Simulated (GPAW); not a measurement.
## AlAs: optical spectrum from first principles

Wanted: where AlAs starts to absorb, how strongly, and its refractive index.

Calculated with GPAW 26.7.0; DFT, LDA, plane-wave PAW (GPAW data sets), scalar-relativistic, RPA, optical limit.

## Step 1: Starting point

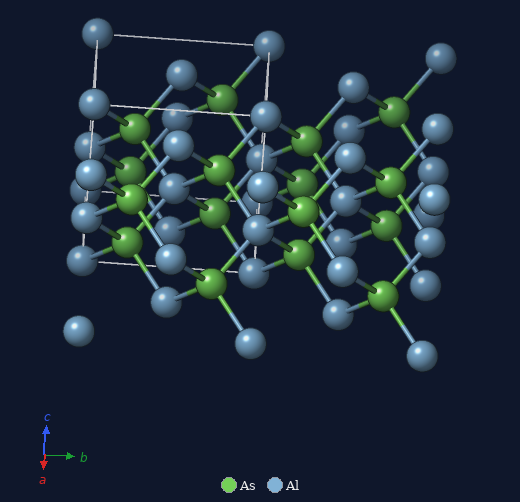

Start, viewed slightly off an axis; arsenic green, aluminium light blue. 2×2×1 cells are drawn. This picture shows the conventional cell, with its axes. Bonds to atoms that aren't drawn are left out. Some periodic images of atoms are drawn too.

Structure file:

```cif
data_structure
_symmetry_space_group_name_H-M 'P 1'
_symmetry_Int_Tables_number 1
_cell_length_a 4.0028
_cell_length_b 4.0028
_cell_length_c 4.0028
_cell_angle_alpha 60.000
_cell_angle_beta 60.000
_cell_angle_gamma 60.000
_cell_volume 45.35
loop_
_atom_site_label
_atom_site_type_symbol
_atom_site_fract_x
_atom_site_fract_y
_atom_site_fract_z
_atom_site_occupancy
As1 As 0.75000 0.75000 0.75000 1
Al2 Al 0.00000 0.00000 0.00000 1
```

## Step 2: Bands for the response

The response needs many more empty bands than the density does.

This step: DFT, LDA, plane-wave PAW (GPAW data sets), scalar-relativistic, bands at fixed density (GPAW 26.7.0).

The input, nscf.py:

```python
from ase.dft.bandgap import bandgap
from gpaw import GPAW, FermiDirac

calc = GPAW('gs.gpw').fixed_density(kpts={'size': (11, 11, 11), 'gamma': True}, nbands=45, convergence={'bands': 39},
                                    occupations=FermiDirac(0.001), txt='nscf.txt')
print('gap (eV)', bandgap(calc, output=None)[0])
print('direct gap (eV)', bandgap(calc, direct=True, output=None)[0])
print('top band over the Fermi level (eV)', min(calc.get_eigenvalues(kpt=k)[38] for k in range(len(calc.get_ibz_k_points()))) - calc.get_fermi_level())
calc.write('full.gpw', mode='all')
```

On the command line:

```
$ OMP_NUM_THREADS=1 python nscf.py
```

Numbers of over 12 decimals in the logs are rounded to 6 here.

Output:

```text
Diagonalizing LCAO Hamiltonian
Converting LCAO to pw mode
convergence criteria:
- Maximum integral of absolute [eigenst]ate change: 4e-08 eV^2 / valence electron
maximum number of iterations: 150

SCF iterations
|iter     |      energy | eigst |  dens |
|iter:   1||             | +4.07 |       |
|iter:   2||             | +2.72 |       |
|iter:   3||             | +1.71 |       |
|iter:   4||             | +0.66 |       |
|iter:   5||             | -0.35 |       |
|iter:   6||             | -1.31 |       |
|iter:   7||             | -2.24 |       |
|iter:   8||             | -3.03 |       |
|iter:   9||             | -3.84 |       |
|iter:  10||             | -4.51 |       |
|iter:  11||             | -5.15 |       |
|iter:  12||             | -5.55 |       |
|iter:  13||             | -6.07 |       |
|iter:  14||             | -6.37 |       |
|iter:  15||             | -6.84 |       |
|iter:  16||             | -7.12 |       |
|iter:  17||             | -7.56c|       |
SCF steps: 17
  __  _  _
 | _ |_)|_||  |
 |__||  | ||/\| - 26.7.0

Versions:
  Python: 3.12.14
  ASE:    3.29.0
  Numpy:  2.5.5
  Scipy:  1.18.1
  Libxc:  7.0.0

Input parameters:
  mode=PW(ecut=500.0),
  convergence={'bands': 39},
  gpts=array([21, 21, 21]),
  kpts=MonkhorstPack(size=(11, 11, 11), gamma=True),
  maxiter=150,
  nbands=45,
  occupations=Occupations(name='fermi-dirac', width=0.001, fixmagmom=False),
  parallel={},
  xc=XC(name='LDA')

--- standard output ---
gap (eV) 1.387249
direct gap (eV) 1.868912
top band over the Fermi level (eV) 38.930091
```

Elapsed: 2.4 min, on 1 thread of Arm Neoverse N1, shared host; peak memory 0.19 GiB.

Numbers from this step:

| Quantity | Value |
| --- | --- |
| gap on the k-mesh | 1.387 eV |
| direct gap on the mesh | 1.869 eV |

## Step 3: Dielectric function, RPA

Local fields let the induced charge screen the field inside the cell, which as a rule lowers ε, most along directions where the density is uneven.

This step: DFT, LDA, plane-wave PAW (GPAW data sets), scalar-relativistic, RPA, optical limit (GPAW 26.7.0).

The input, df.py:

```python
from gpaw.response.df import DielectricFunction

df = DielectricFunction('full.gpw', frequencies={'type': 'nonlinear', 'domega0': 0.03, 'omega2': 8},
                        ecut=50,
                        eta=0.15,
                        nbands=39,
                        txt='df.txt')
for direction in ['x']:
    df.get_dielectric_function(xc='RPA', direction=direction, filename=f'df_{direction}.csv')
```

On the command line:

```
$ OMP_NUM_THREADS=1 python df.py
```

Output:

```text
Using integrator: PointIntegrator
NonLinearFrequencyDescriptor(from 0.000 to 55.685 eV, 479 points)
Nonperiodic BCs:  [False False False]
Using integrator: PointIntegrator
NonLinearFrequencyDescriptor(from 0.000 to 55.685 eV, 479 points)
Nonperiodic BCs:  [False False False]

Calculating chi0 body with:
    Ground state adapter containing:
    Number of spins: 1
    Number of kpoints: 1331
    Number of irreducible kpoints: 56
    Number of completely occupied states: 4
    Number of partially occupied states: 4

    Linear response parametrization:
    q_c: [0.0, 0.0, 0.0]
    Number of frequency points: 479
    Planewave cutoff: 50.0
    Number of bands: 39
    Number of planewaves: 27
    Broadening (eta): 0.15

Integrating chi0 body.

Symmetries of q_c:
    Direct symmetries (Uq -> q): 24
    Indirect symmetries (TUq -> q): 24
In total 48 allowed symmetries.

56 groups of equivalent kpoints. 95.792637% reduction.

Integral kind: spectral function

Calculating chi0 optical extensions with:
    Ground state adapter containing:
    Number of spins: 1
    Number of kpoints: 1331
    Number of irreducible kpoints: 56
    Number of completely occupied states: 4
    Number of partially occupied states: 4

    Linear response parametrization:
    Number of frequency points: 479
    Planewave cutoff: 50.0
    Number of bands: 39
    Number of planewaves: 27
    Broadening (eta): 0.15
Integrating chi0 head and wings.

Symmetries of q_c:
    Direct symmetries (Uq -> q): 24
    Indirect symmetries (TUq -> q): 24
In total 48 allowed symmetries.

56 groups of equivalent kpoints. 95.792637% reduction.

Integral kind: spectral function wings
```

Elapsed: 11 s, on 1 thread; peak memory 0.21 GiB.

Read-outs, printed or worked out from the files:

| Property | Result |
| --- | --- |
| electronic dielectric constant ε∞, mean over x, y and z (by symmetry where fewer were run) | 9.238 |
| main peak of Im epsilon, first axis | 4.172 eV |

Some rows of df_x.csv (energy; Re and Im without local fields; Re and Im with them):

```text
0.000000, 10.306879, -0.000000, 9.237764, -0.000000
0.429336, 10.413584, 0.076405, 9.331807, 0.067391
0.878195, 10.777928, 0.174961, 9.653659, 0.154959
1.347938, 11.549963, 0.350840, 10.340611, 0.315064
1.840057, 12.832187, 1.249958, 11.462006, 1.192868
2.356191, 15.590612, 1.921426, 13.879133, 1.756249
2.898142, 17.143926, 8.795665, 15.053725, 8.045446
3.467895, 16.909916, 13.336796, 14.131559, 11.496926
4.067647, 10.690163, 27.068465, 10.459300, 21.424259
4.699832, -0.362201, 15.859062, 0.202534, 13.059438
5.367152, -5.818381, 13.556890, -3.799991, 11.849499
6.072622, -4.191124, 7.055908, -3.195575, 5.888997
6.819608, -3.813126, 5.147058, -2.655389, 4.639596
7.611886, -3.476024, 3.551632, -2.531947, 3.319314
8.453705, -2.582550, 2.101456, -2.022124, 2.073296
9.349861, -2.258717, 1.323731, -1.947427, 1.553929
10.305790, -1.736204, 0.858992, -1.554965, 1.091412
11.327680, -1.249336, 0.581124, -1.175593, 0.777979
12.422601, -0.739535, 0.395382, -0.675455, 0.470986
13.598673, -0.327414, 0.348789, -0.246267, 0.337654
```

Values under the direct gap are tails of Lorentzian lines. Table of Im ε, E ∥ x by photon energy; read off at these points:

| photon energy (eV) | Im ε, E ∥ x |
| --- | --- |
| 0.0 | 0 |
| 1.0 | 0.186 |
| 2.0 | 1.09 |
| 3.0 | 8.34 |
| 4.0 | 19.2 |
| 4.2 | 23.4 |
| 5.0 | 13.6 |
| 6.0 | 5.82 |
| 7.0 | 4.78 |
| 8.0 | 2.82 |
| 9.0 | 2.14 |
| 10.0 | 1.68 |
| 11.0 | 0.989 |
| 12.0 | 0.626 |
| 13.0 | 0.420 |

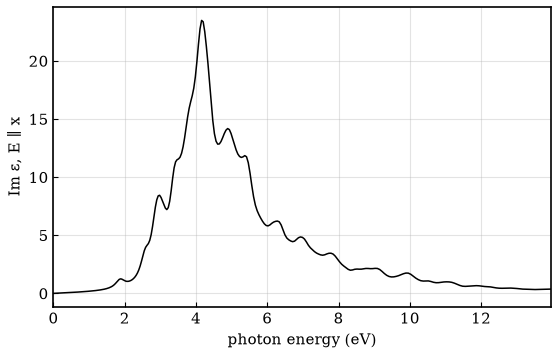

Im ε, E ∥ x against photon energy.

Table of Re ε, E ∥ x by photon energy:

| photon energy (eV) | Re ε, E ∥ x |
| --- | --- |
| 0 | 9.24 |
| 1 | 9.79 |
| 2 | 11.6 |
| 3 | 13.5 |
| 4 | 11.8 |
| 5 | -2.36 |
| 6 | -3.56 |
| 7 | -3.10 |
| 8 | -3.01 |
| 9 | -1.82 |
| 10 | -1.66 |
| 11 | -1.09 |
| 12 | -0.790 |
| 13 | -0.478 |

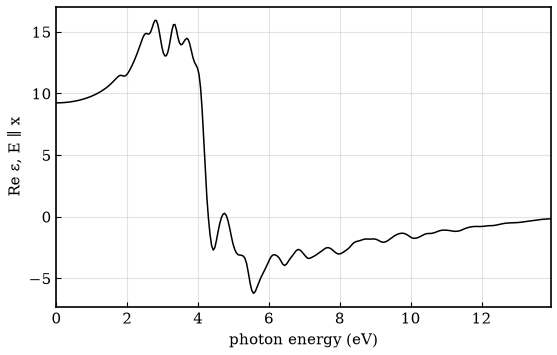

Re ε, E ∥ x against photon energy.

Values under the direct gap are tails of Lorentzian lines. The loss function −Im 1/ε at q → 0, E ∥ x by energy loss; read off at these points:

| energy loss (eV) | loss function −Im 1/ε at q → 0, E ∥ x |
| --- | --- |
| 0 | 0 |
| 1 | 0.00194 |
| 2 | 0.00802 |
| 3 | 0.0332 |
| 4 | 0.0377 |
| 5 | 0.0715 |
| 6 | 0.125 |
| 7 | 0.147 |
| 8 | 0.166 |
| 9 | 0.271 |
| 10 | 0.301 |
| 11 | 0.455 |
| 12 | 0.616 |
| 13 | 1.04 |

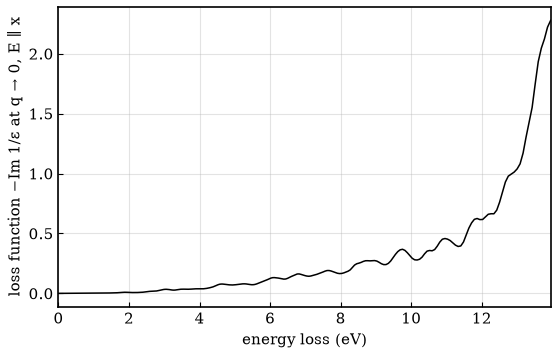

Loss function −Im 1/ε at q → 0, E ∥ x, plotted against energy loss.

Values under the direct gap are tails of Lorentzian lines. Table of Im ε, E ∥ x by photon energy; read off at these points:

| photon energy (eV) | without local fields | with local fields |
| --- | --- | --- |
| 0.0 | 0 | 0 |
| 1.0 | 0.209 | 0.186 |
| 2.0 | 1.16 | 1.09 |
| 3.0 | 9.06 | 8.34 |
| 4.0 | 24.5 | 19.2 |
| 4.2 | 27.5 | 23.4 |
| 5.0 | 15.6 | 13.6 |
| 6.0 | 6.82 | 5.82 |
| 7.0 | 4.95 | 4.78 |
| 8.0 | 2.52 | 2.82 |
| 9.0 | 1.96 | 2.14 |
| 10.0 | 1.28 | 1.68 |
| 11.0 | 0.818 | 0.989 |
| 12.0 | 0.527 | 0.626 |
| 13.0 | 0.369 | 0.420 |

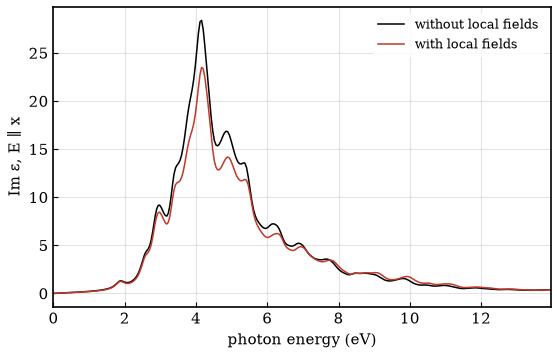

Im ε, E ∥ x against photon energy.

The refractive index n and extinction k by photon energy:

| photon energy (eV) | n | k |
| --- | --- | --- |
| 0 | 3.04 | 0 |
| 1 | 3.13 | 0.0297 |
| 2 | 3.41 | 0.159 |
| 3 | 3.83 | 1.09 |
| 4 | 4.15 | 2.32 |
| 5 | 2.39 | 2.84 |
| 6 | 1.28 | 2.28 |
| 7 | 1.14 | 2.10 |
| 8 | 0.748 | 1.89 |
| 9 | 0.705 | 1.52 |
| 10 | 0.592 | 1.42 |
| 11 | 0.436 | 1.13 |
| 12 | 0.330 | 0.948 |
| 13 | 0.282 | 0.746 |

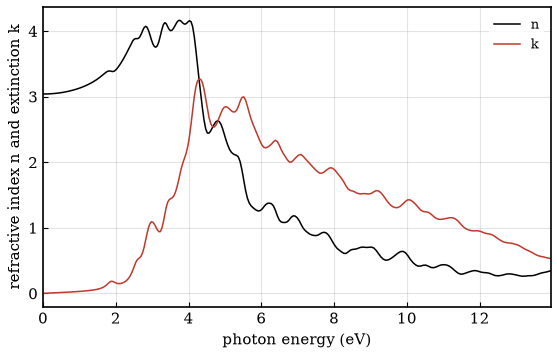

Refractive index n and extinction k, plotted against photon energy.

At chosen wavelengths:

| wavelength (nm) | n | k | R (%) | 1/α |
| --- | --- | --- | --- | --- |
| 800 | 3.29 | 0.071 | 28.5 | 892 nm |
| 532 | 3.70 | 0.218 | 33.2 | 194 nm |
| 450 | 4.03 | 0.660 | 37.3 | 54 nm |
| 405 | 3.76 | 1.052 | 36.7 | 31 nm |
| 308 | 4.16 | 2.404 | 48.6 | 10 nm |
| 248 | 2.39 | 2.841 | 51.1 | 6.9 nm |
| 193 | 1.21 | 2.319 | 52.9 | 6.6 nm |

Below the direct gap, k and the depth come from the tails of the Lorentzian lines, not from transitions.

Rows near the edge hang on the gap, which this functional as a rule makes too small, and phonon-assisted absorption is left out.

## Step 4: Summary of results

```
electronic dielectric constant ε∞, mean over x, y and z (by symmetry where fewer were run) (RPA) : 9.24
main peak of Im epsilon, first axis                                                              : 4.17 eV
```

In words: At this level (LDA, RPA) AlAs has ε∞ = 9.24 and n = 3.10 at 1550 nm, and Im ε peaks at 4.2 eV. On the mesh the gap is 1.39 eV and the least direct gap 1.87 eV, so on this mesh the band edges lie at different points. Local fields change the static value along x from 10.31 to 9.24 (-10 %). Distinct maxima of Im ε, read by a parabola through the highest points, lie at 2.97 eV (8.4), 4.17 eV (24) and 4.89 eV (14). Excitons and phonon-assisted transitions are missing; LDA gaps are as a rule too small, which pulls the onset down and ε∞ up. The sum runs over mesh points, so small or evenly spaced maxima can still be ripples of the mesh.

[Machine, clock and banner lines and Python warnings are left out of the logs.]

[Logs are printed without paths, hosts, clocks, repeated set-up lines and the standing remarks that a program may print on its own settings, such as how far it seeks lower states.]

[Hosts, paths, dates, database ids (printed as entryN), source tags and the programs' standing remarks are cut or masked in the printed files.]
